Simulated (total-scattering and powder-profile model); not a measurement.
# G(r) of MoH₂Cl₂O₃ with X-rays and with neutrons

MoH₂Cl₂O₃, orthorhombic, space group Pmn2₁ (No. 31); a = 9.230 Å, b = 3.890 Å and c = 6.913 Å. Both functions were computed from this structure, cut at Q = 40 Å⁻¹.

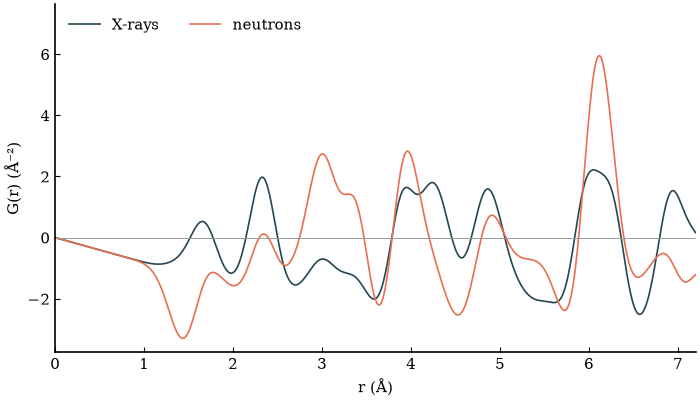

Every pair of atoms contributes at the same distance to both curves, but not with the same weight, since it counts by the product of what both atoms scatter. Mo–Mo pairs, nearest at 3.89 Å, have a weight of 10.85 with X-rays and 2.25 with neutrons (1 would be a pair of average scatterers). X-rays weigh atoms by their electrons (Mo 42, Cl 17, O 8 and H 1), neutrons by nuclear scattering lengths (Mo 6.7 fm, Cl 9.6 fm, O 5.8 fm and H −3.7 fm).
